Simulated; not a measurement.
# Bands, cutoff and cost in G0W0 for CuBiPbS3 (Aikinite)

Wanted: a G0W0 gap for CuBiPbS3 (Aikinite) that is converged in bands and cutoff, or an estimate of the limit.

Program: an electronic-structure code. Level of theory: G0W0 on LDA, plane waves, PAW. Results are calculated unless marked as measured.

In doubt: one-shot GW on d or f shells is unsure, so the values of those runs are not to be relied on.

## 1. Set-up

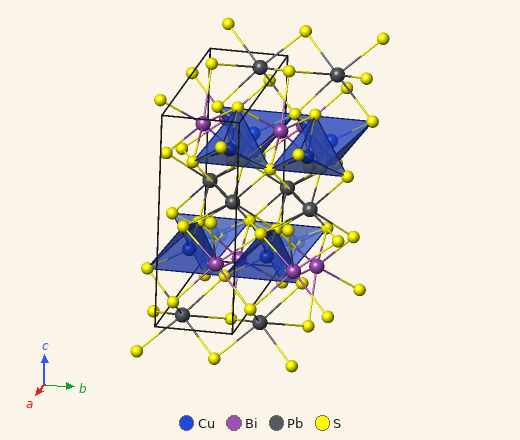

Start, viewed from a free direction; copper blue, bismuth purple, lead dark grey, sulfur yellow. 1×2×1 cells are drawn. Some periodic images of atoms are drawn too.

The cell and positions come from the Crystallography Open Database and are kept as given unless a step says otherwise. Spin-orbit coupling is left out unless a step names it. The default PAW set here is soft_2. Its files were made with PBE.

## 2. 229 empty bands, screening to 33 eV

Now the one-shot GW correction: screening in the RPA, then the self-energy of the levels asked for.

input.yaml reads:

```yaml
crystal:
  lattice:
    - [11.638, 0.0, 0.0]
    - [0.0, 4.039, 0.0]
    - [0.0, 0.0, 11.319]
  atoms:
    - { symbol: Cu, position: [0.2338, 0.25, 0.2085] }
    - { symbol: Cu, position: [0.2662, 0.75, 0.7085] }
    - { symbol: Cu, position: [0.7338, 0.25, 0.2915] }
    - { symbol: Cu, position: [0.7662, 0.75, 0.7915] }
    - { symbol: Bi, position: [0.0189, 0.25, 0.6827] }
    - { symbol: Bi, position: [0.4811, 0.75, 0.1827] }
    - { symbol: Bi, position: [0.5189, 0.25, 0.8173] }
    - { symbol: Bi, position: [0.9811, 0.75, 0.3173] }
    - { symbol: Pb, position: [0.8329, 0.25, 0.0105] }
    - { symbol: Pb, position: [0.6671, 0.75, 0.5105] }
    - { symbol: Pb, position: [0.3329, 0.25, 0.4895] }
    - { symbol: Pb, position: [0.1671, 0.75, 0.9895] }
    - { symbol: S, position: [0.716, 0.25, 0.6986] }
    - { symbol: S, position: [0.784, 0.75, 0.1986] }
    - { symbol: S, position: [0.216, 0.25, 0.8014] }
    - { symbol: S, position: [0.284, 0.75, 0.3014] }
    - { symbol: S, position: [0.0467, 0.25, 0.14] }
    - { symbol: S, position: [0.4533, 0.75, 0.64] }
    - { symbol: S, position: [0.5467, 0.25, 0.36] }
    - { symbol: S, position: [0.9533, 0.75, 0.86] }
    - { symbol: S, position: [0.3775, 0.25, 0.0559] }
    - { symbol: S, position: [0.1225, 0.75, 0.5559] }
    - { symbol: S, position: [0.8775, 0.25, 0.4441] }
    - { symbol: S, position: [0.6225, 0.75, 0.9441] }
kpoints:
  mp_grid: { grid: [2, 4, 2] }
hamiltonian:
  xc: lda
scf:
  occupations: { method: fixed }
gw:
  n_empty_bands: 229
  ecut_chi: 33
  qp_bands: [v2, c2]
  qp_kpoints: band_edges
  screening: { model: contour_deformation }
```

Launch:

```
dft run input.yaml --threads 32 --pin off --max-ram 129024MiB --backend cuda --events-out ev --progress --plain --runs-dir out --devices 1 --max-vram 157GiB  # rebuilt from the run's record
```

Numbers of over 12 decimals in the logs are rounded to 6 here.

Output:

```text
GPUs: using 1 of 1 available (devices: 1).
Engine: dft, aarch64-unknown-linux-gnu
Pseudopotentials: kind: paw
Pseudopotential: Cu, paw, valence charge 19, recommended cutoff 420 eV (normal), Cu.paw
Pseudopotential: Bi, paw, valence charge 15, recommended cutoff 420 eV (normal), Bi.paw
Pseudopotential: Pb, paw, valence charge 14, recommended cutoff 420 eV (normal), Pb.paw
Pseudopotential: S, paw, valence charge 6, recommended cutoff 420 eV (normal), S.paw
Functional definition: SPW92
  exchange = slater_x
  correlation = pw_c
device memory: the entry about to start is reckoned to put 16.3 GiB on a device that reports 182.5 GiB free (of which the cap on the GPU budget leaves the run 157.0 GiB)
GPU FFT provider: cuFFT
GPU libraries: cuBLAS 13.8.1, cuFFT 12.4.0, cuSOLVER 12.3.2
GPU matrix products: emulated (plane waves: as basis.precision tells), large ones in fixed point in workspaces of 1.00 GiB
Crystal: 24 atoms, lattice volume = 532.060 Å³
Basis set: ecut = 420 eV, 10407 PW (Γ)
Bands: 159, of which v1, the nominal top of the filled ones, is band 132 counted from 1 (131 counted from 0)
Symmetry: 8 space group operations
Space group: Pnma (ITA 62), of the structure as read, at distance tolerance 8.1e-5 Å
k-points: 12 of 16
Non-local potential: Cu, projectors of the file, l = 0: 3, l = 1: 2, l = 2: 3, l = 3: 1
Non-local potential: Bi, projectors of the file, l = 0: 2, l = 1: 2, l = 2: 2, l = 3: 2
Non-local potential: Pb, projectors of the file, l = 0: 2, l = 1: 2, l = 2: 2, l = 3: 2
Non-local potential: S, projectors of the file, l = 0: 2, l = 1: 2, l = 2: 2
PAW form: soft (Blöchl's): semilocal exchange-correlation on the pseudo side does not see the compensation charge
PAW frozen core: Cu, regenerated for the run's functional, and the local potential with it (the file was generated under x = pbe(κ = 0.804, μ = 0.219515), c = pbe(β = 0.066725))
PAW frozen core: Bi, regenerated for the run's functional, and the local potential with it (the file was generated under x = pbe(κ = 0.804, μ = 0.219515), c = pbe(β = 0.066725))
PAW frozen core: Pb, regenerated for the run's functional, and the local potential with it (the file was generated under x = pbe(κ = 0.804, μ = 0.219515), c = pbe(β = 0.066725))
PAW frozen core: S, regenerated for the run's functional, and the local potential with it (the file was generated under x = pbe(κ = 0.804, μ = 0.219515), c = pbe(β = 0.066725))
PAW one-centre angular grid: Cu, 590 points (default); XC on 64 Gauss nodes
PAW one-centre angular grid: Bi, 590 points (default); XC on 64 Gauss nodes
PAW one-centre angular grid: Pb, 590 points (default); XC on 64 Gauss nodes
PAW one-centre angular grid: S, 110 points (default); XC on 64 Gauss nodes
Initial density: superposition of atomic densities (neutral atoms: chi_scale 0, normalization atom), corrected by the library's trained network
Initial wavefunctions: pseudopotential atomic-orbital guess
GPU buffer pool allocated for 172800 grid points (all kernels)
GPU transforms: local potential and band sums: pruned to the plane-wave sphere, on 80×27×75
Functional: x = slater, c = lda
SCF iter   1: F=—  HF=-131419.219345 eV  |F-HF|=—  |Δ(HF+E_count)|=         —  Δρ=8.74e-3  dr2=3.69e-1  ethr=1.77e-3  ⟨swp⟩=4.9  Hψ=6121  notcnv=0  defer=277
preconditioner: auto → Resta (q_TF=auto, 2.428 Å⁻¹)  ε∞=4.5  [insulator: Δε(μ)=0.515 eV  Ē_g=13.130 eV  n_scr=134 (ndim 8)  ℏωp=24.5 eV  f_vac=0.016  ε∞_Penn≈4.5]
SCF iter   2: F=—  HF=-131419.168631 eV  |F-HF|=—  |Δ(HF+E_count)|=   5.07e-2  Δρ=7.02e-3  dr2=2.18e-1  ethr=1.40e-4  ⟨swp⟩=2.0  Hψ=3764  notcnv=0  defer=292
SCF iter   3: F=—  HF=-131419.136422 eV  |F-HF|=—  |Δ(HF+E_count)|=   3.22e-2  Δρ=4.88e-3  dr2=7.64e-2  ethr=8.25e-5  ⟨swp⟩=2.0  Hψ=3258  notcnv=0  defer=292
SCF iter   4: F=—  HF=-131419.122911 eV  |F-HF|=—  |Δ(HF+E_count)|=   1.35e-2  Δρ=2.23e-3  dr2=1.68e-2  ethr=2.89e-5  ⟨swp⟩=2.0  Hψ=2313  notcnv=0  defer=296
SCF iter   5: F=—  HF=-131419.119336 eV  |F-HF|=—  |Δ(HF+E_count)|=   3.57e-3  Δρ=5.79e-4  dr2=1.16e-3  ethr=6.37e-6  ⟨swp⟩=2.0  Hψ=2134  notcnv=0  defer=296
SCF iter   6: F=—  HF=-131419.119090 eV  |F-HF|=—  |Δ(HF+E_count)|=   2.46e-4  Δρ=5.43e-5  dr2=1.98e-5  ethr=4.39e-7  ⟨swp⟩=2.0  Hψ=2285  notcnv=0  defer=236
SCF iter   7: F=—  HF=-131419.119090 eV  |F-HF|=—  |Δ(HF+E_count)|=   4.92e-8  Δρ=2.80e-5  dr2=4.03e-6  ethr=7.51e-9  ⟨swp⟩=2.0  Hψ=2511  notcnv=0  defer=236
SCF iter   8: F=—  HF=-131419.119090 eV  |F-HF|=—  |Δ(HF+E_count)|=   1.33e-7  Δρ=4.31e-6  dr2=1.79e-7  ethr=1.53e-9  ⟨swp⟩=2.0  Hψ=2173  notcnv=0  defer=236
SCF iter   9: F=-131419.119090 eV  HF=-131419.119090 eV  |F-HF|=7.48e-8  |Δ(HF+E_count)|=   4.44e-8  Δρ=4.46e-6  dr2=9.41e-8  ethr=3.79e-11  ⟨swp⟩=11.5  Hψ=8638  notcnv=0
SCF 1 converged in 9 iterations: F = -131419.119090 eV  dr2 = 9.41e-8
  greatest PAW one-centre occupation: 1.000 electrons in one spin orbital (limit 2), on the Cu atom at site 2 (counted from 0), in its partial waves of l = 0
device memory: the entry about to start is reckoned to put 18.7 GiB (of the 20.1 GiB reckoned in all, the device holds 1.4 GiB already) on a device that reports 181.1 GiB free (of which the cap on the GPU budget leaves the run 155.6 GiB)
NSCF: frozen V_eff on 12 k-points
the band table was solved once the SCF had ended and its energy, with any forces and stress, was formed, with the checks that follow a solve (7182 applications of the Hamiltonian). They found nothing against the state; the energy, forces and stress were not computed again (output.eigenvalues in the input reference)
device memory: the entry about to start is reckoned to put 18.7 GiB on a device that reports 182.5 GiB free (of which the cap on the GPU budget leaves the run 157.0 GiB)
NSCF: frozen V_eff on 12 k-points
G₀W₀ screening: q 1/12
[... further progress lines ...]
SCF converged after 9 iterations
Free energy (F): -131419.119090 eV
Harris-Foulkes:  -131419.119090 eV  (|F-HF|=7.48e-8)
Internal energy: -131419.119090 eV  (E = F + TS)
E sigma→0 (E₀):  -131419.119090 eV
Fermi energy:    9.023047 eV
--- Per-component energies (eV) ---
  E_band       = -2491.971639
  E_kinetic    = 4841.527404
  E_local      = -36015.288328  (includes V_loc(G=0)·N_el)
  E_nonlocal   = 5641.625254
  E_hartree    = 15037.107886
  E_xc         = -2990.180059
  E_vxc        = -2626.855688  (∫ρ·V_xc dr)
  E_paw        = -95034.982638  (= ΣΔE_a)
  E_vpaw       = -4407.255516  (= ΣTr[D̂ρ^β])
  E_aug_tail   = -0.001071  (compensation charges beyond the density's cutoff)
  E_ewald      = -22902.234155
  E_core_change = 3.306617  (= ΣΔE_core)
  E_smearing   = -0.000000  (= −TS)
  E_closure    = -0.000000  (closes the sum)
  Σ components = -131419.119090   (vs F -131419.119090, Δ=0.00e0)
--- Band table (eV; the first three rows and the last of 12) ---
[... rows of the band table ...]
--- G₀W₀: contour deformation, 7 samples at zero and on the imaginary axis and 1 off it, 16 q-points, 229 empty bands' worth ---
  eigenvalues of the whole cell's RPA ε∞ on this k-mesh (on a slab, of 1 + 4πα/V) = 16.9311, 17.8689, 18.2780; static W/v taken at q = 0 is 0.056132
  bands read: the sum over 361 bands ends inside a degenerate multiplet in 10 slots, whose members it reads at an even weight; the widest, k=10: bands 361 to 364 (counted from 1) at 1/4 each
  gw.qp_kpoints: band_edges: 10 of 12 stored k-points solved, in 1 pass; an edge of the gap read off the rows below is read off those points alone
    valence top: of the k-points left out ik 10 came nearest to being solved in a further pass, in band 132 (counted from 1, as in the quasiparticle table): it holds the edge there only if its correction is more favourable than any solved in that band by at least 0.562 eV; those differ by 0.232 eV
    conduction bottom: of the k-points left out ik 4 came nearest to being solved in a further pass, in band 134 (counted from 1, as in the quasiparticle table): it holds the edge there only if its correction is more favourable than any solved in that band by at least 0.605 eV; those differ by 0.307 eV
    ik  band        ε_KS         Σx   Σc(E_QP)       V_xc       Z   E_QP_lin       E_QP  E_QP is
     0   131      8.8182   -27.2123     3.4900   -23.6583  0.7169     8.7540     8.7542  root
     0   132      8.8243   -27.9216     3.8087   -24.0261  0.7116     8.7373     8.7375  root
     0   133      9.8570   -10.3726    -2.8098   -14.0490  0.7783    10.7399    10.7235  root
     0   134      9.9571   -14.3186    -2.0123   -16.9366  0.7637    10.5719    10.5628  root
     1   131      9.0230   -28.0931     3.7413   -24.2777  0.7170     8.9488     8.9490  root
     1   132      9.0230   -28.0931     3.7413   -24.2777  0.7170     8.9488     8.9490  root
     1   133      9.7092   -10.6117    -2.5807   -13.9893  0.7769    10.5185    10.5062  root
     1   134      9.7092   -10.6117    -2.5807   -13.9893  0.7769    10.5185    10.5062  root
     2   131      8.4743   -28.9390     4.1597   -24.6316  0.7029     8.3258     8.3266  root
     2   132      8.5812   -30.8076     4.4604   -26.1075  0.6986     8.3396     8.3416  root
     2   133      9.6183   -10.2362    -2.6682   -13.6845  0.7790    10.4100    10.3985  root
     2   134     10.3284   -11.2369    -2.7518   -14.9010  0.7726    11.2595    11.2407  root
     3   131      8.6104   -27.7984     3.8851   -23.8513  0.7102     8.5482     8.5484  root
     3   132      8.6104   -27.7984     3.8851   -23.8513  0.7102     8.5482     8.5484  root
     3   133     10.2762   -11.0576    -2.7172   -14.6090  0.7711    11.1254    11.1103  root
     3   134     10.2762   -11.0576    -2.7172   -14.6090  0.7711    11.1254    11.1103  root
     5   131      8.3134   -28.2564     4.1863   -23.9200  0.7002     8.1625     8.1633  root
     5   132      8.3134   -28.2564     4.1863   -23.9200  0.7002     8.1625     8.1633  root
     5   133     10.0193   -10.7597    -2.7652   -14.3479  0.7761    10.8558    10.8422  root
     5   134     10.0193   -10.7597    -2.7652   -14.3479  0.7761    10.8558    10.8422  root
     6   131      8.8656   -27.0944     3.5083   -23.5646  0.7174     8.8441     8.8441  root
     6   132      8.8656   -27.0944     3.5083   -23.5646  0.7174     8.8441     8.8441  root
     6   133     10.0928   -12.2111    -2.4948   -15.4900  0.7701    10.8902    10.8769  root
     6   134     10.0928   -12.2111    -2.4948   -15.4900  0.7701    10.8902    10.8769  root
[...]
9   131      8.5636   -27.4989     3.8643   -23.5805  0.7098     8.5094     8.5095  root
     9   132      8.5636   -27.4989     3.8643   -23.5805  0.7098     8.5094     8.5095  root
     9   133     10.6168   -10.3565    -2.8658   -14.1252  0.7686    11.5389    11.5198  root
     9   134     10.6168   -10.3565    -2.8658   -14.1252  0.7686    11.5389    11.5198  root
    11   131      8.2481   -30.6413     4.6437   -25.7443  0.6897     7.9921     7.9949  root
    11   132      8.2481   -30.6413     4.6437   -25.7443  0.6897     7.9921     7.9949  root
    11   133     10.5297   -10.4361    -2.9050   -14.1856  0.7697    11.3913    11.3742  root
    11   134     10.5297   -10.4361    -2.9050   -14.1856  0.7697    11.3913    11.3742  root
```

The job ended after 23 s (1 × NVIDIA GB200 with 32 threads of Arm Neoverse V2, shared host; peak memory 2.7 GiB; 48 s of CPU time).

In the SCF lines HF is the Harris–Foulkes energy and dr2 the Hartree energy of the density residual, in eV; the loop may stop once dr2 is under the threshold and the program's other checks hold. Hψ counts applications of the Hamiltonian.

Numbers from this step:

```
bands summed                                 : 361
RPA ε∞ on this mesh (eigenvalues)            : 16.93, 17.87, 18.28
plane waves in the screening matrix          : 231
q-points in the mesh                         : 16
G0W0 gap on the mesh                         : 1.449 eV
k of the valence top                         : 0, 0, -0.5
k of the conduction bottom                   : 0, 0.25, 0
starting gap on the mesh                     : 0.5953 eV
Z at the valence top                         : 0.7170
Z at the conduction bottom                   : 0.7790
least direct G0W0 gap on the computed points : 1.557 eV
```

The gap on the mesh goes from 0.60 eV to 1.45 eV, a correction of +0.85 eV. Between the two edge states, bare exchange in place of the xc potential would open the gap by 7.26 eV, and correlation takes back 6.41 eV.

## 3. 647 empty bands, screening to 66 eV

Another rung: the empty bands reach about as high as the screening cutoff, so the two stay in balance.

input.yaml, as its differences from that of step 2:

```diff
@@ -37,4 +37,4 @@
 gw:
-  n_empty_bands: 229
-  ecut_chi: 33
+  n_empty_bands: 647
+  ecut_chi: 66
   qp_bands: [v2, c2]
```

Output:

```text
GPUs: using 1 of 1 available (devices: 1).
[...]
GPU FFT provider: cuFFT
GPU libraries: cuBLAS 13.8.1, cuFFT 12.4.0, cuSOLVER 12.3.2
[...]
Crystal: 24 atoms, lattice volume = 532.060 Å³
Basis set: ecut = 420 eV, 10407 PW (Γ)
Bands: 159, of which v1, the nominal top of the filled ones, is band 132 counted from 1 (131 counted from 0)
Symmetry: 8 space group operations
[...]
k-points: 12 of 16
[...]
GPU buffer pool allocated for 172800 grid points (all kernels)
[...]
SCF iter   1: F=—  HF=-131419.219345 eV  |F-HF|=—  |Δ(HF+E_count)|=         —  Δρ=8.74e-3  dr2=3.69e-1  ethr=1.77e-3  ⟨swp⟩=4.9  Hψ=6121  notcnv=0  defer=277
[...]
SCF iter   9: F=-131419.119090 eV  HF=-131419.119090 eV  |F-HF|=7.48e-8  |Δ(HF+E_count)|=   4.44e-8  Δρ=4.46e-6  dr2=9.41e-8  ethr=3.79e-11  ⟨swp⟩=11.5  Hψ=8638  notcnv=0
SCF 1 converged in 9 iterations: F = -131419.119090 eV  dr2 = 9.41e-8
[...]
NSCF: frozen V_eff on 12 k-points
[...]
G₀W₀ screening: q 1/12
[... further progress lines ...]
SCF converged after 9 iterations
Free energy (F): -131419.119090 eV
[...]
Internal energy: -131419.119090 eV  (E = F + TS)
E sigma→0 (E₀):  -131419.119090 eV
Fermi energy:    9.023047 eV
[...]
--- Band table (eV; the first three rows and the last of 12) ---
[... rows of the band table ...]
[...]
0   131      8.8182   -27.2123     3.5915   -23.6583  0.7071     8.8556     8.8556  root
     0   132      8.8243   -27.9216     3.9055   -24.0261  0.7012     8.8343     8.8343  root
     0   133      9.8570   -10.3726    -3.1184   -14.0490  0.7718    10.4235    10.4150  root
     0   134      9.9571   -14.3186    -2.1766   -16.9366  0.7558    10.4023    10.3986  root
     1   131      9.0230   -28.0931     3.8325   -24.2777  0.7064     9.0401     9.0401  root
     1   132      9.0230   -28.0931     3.8325   -24.2777  0.7064     9.0401     9.0401  root
     1   133      9.7092   -10.6117    -2.8782   -13.9893  0.7707    10.2144    10.2086  root
     1   134      9.7092   -10.6117    -2.8782   -13.9893  0.7707    10.2144    10.2086  root
[...]
11   131      8.2481   -30.6413     4.8545   -25.7443  0.6797     8.2056     8.2057  root
    11   132      8.2481   -30.6413     4.8545   -25.7443  0.6797     8.2056     8.2057  root
    11   133     10.5297   -10.4361    -3.2172   -14.1856  0.7634    11.0702    11.0621  root
    11   134     10.5297   -10.4361    -3.2172   -14.1856  0.7634    11.0702    11.0621  root
```

It took 37 s on 1 × NVIDIA GB200 with 32 threads; peak memory 4.5 GiB.

This step gave:

| Item | Value |
| --- | --- |
| bands summed | 779 |
| RPA ε∞ on this mesh (eigenvalues) | 16.71, 17.57, 17.96 |
| plane waves in the screening matrix | 649 |
| q-points in the mesh | 16 |
| G0W0 gap on the mesh | 1.073 eV |
| k of the valence top | 0, 0, -0.5 |
| k of the conduction bottom | 0, 0.25, 0 |
| starting gap on the mesh | 0.5953 eV |
| Z at the valence top | 0.7064 |
| Z at the conduction bottom | 0.7732 |
| least direct G0W0 gap on the computed points | 1.168 eV |

Against the run with 2×4×2 mesh, 229 empty bands, screening to 33 eV, the gap moves by −0.38 eV.

## 4. 1393 empty bands, screening to 110 eV

input.yaml, as its differences from that of step 3:

```diff
@@ -37,4 +37,4 @@
 gw:
-  n_empty_bands: 647
-  ecut_chi: 66
+  n_empty_bands: 1393
+  ecut_chi: 110.0
   qp_bands: [v2, c2]
```

Output:

```text
GPUs: using 1 of 1 available (devices: 1).
[...]
GPU FFT provider: cuFFT
GPU libraries: cuBLAS 13.8.1, cuFFT 12.4.0, cuSOLVER 12.3.2
[...]
Crystal: 24 atoms, lattice volume = 532.060 Å³
Basis set: ecut = 420 eV, 10407 PW (Γ)
Bands: 159, of which v1, the nominal top of the filled ones, is band 132 counted from 1 (131 counted from 0)
Symmetry: 8 space group operations
[...]
k-points: 12 of 16
[...]
1   134      9.7092   -10.6117    -3.0826   -13.9893  0.7687    10.0059    10.0043  root
[...]
11   131      8.2481   -30.6413     4.8482   -25.7443  0.6758     8.1992     8.1994  root
    11   132      8.2481   -30.6413     4.8482   -25.7443  0.6758     8.1992     8.1994  root
    11   133     10.5297   -10.4361    -3.4236   -14.1856  0.7610    10.8580    10.8556  root
    11   134     10.5297   -10.4361    -3.4236   -14.1856  0.7610    10.8580    10.8556  root
[key lines of the parts left out:]
SCF converged after 9 iterations
Free energy (F): -131419.119090 eV
Fermi energy:    9.023047 eV
```

Elapsed: 94 s, on 1 × NVIDIA GB200 with 32 threads; peak memory 8.9 GiB.

This step gave:

| Quantity | Value |
| --- | --- |
| bands summed | 1525 |
| RPA ε∞ on this mesh (eigenvalues) | 16.67, 17.48, 17.88 |
| plane waves in the screening matrix | 1403 |
| G0W0 gap on the mesh | 0.9439 eV |
| k of the valence top | 0, 0, -0.5 |
| k of the conduction bottom | 0, 0.25, 0 |
| starting gap on the mesh | 0.5953 eV |
| least direct G0W0 gap on the computed points | 1.027 eV |

Against the run with 2×4×2 mesh, 647 empty bands, screening to 66 eV, the gap moves by −0.13 eV.

(Part 1 of 2 ends here.)

[Paths, hosts, dates, memory and timing lines, banners, echoed tables and standing remarks are left out of the program output.]

[Logs are printed without paths, hosts, clocks, repeated set-up lines and the standing remarks that a program may print on its own settings, such as how far it seeks lower states.]

[Runs of the session that timed out or met a known fault of the program may be left out.]

[Cells called generated may have been cut or substituted from an entry of the Crystallography Open Database or the Materials Project.]

[Hosts, paths, dates, database ids (printed as entryN), source tags and the programs' standing remarks are cut or masked in the printed files.]
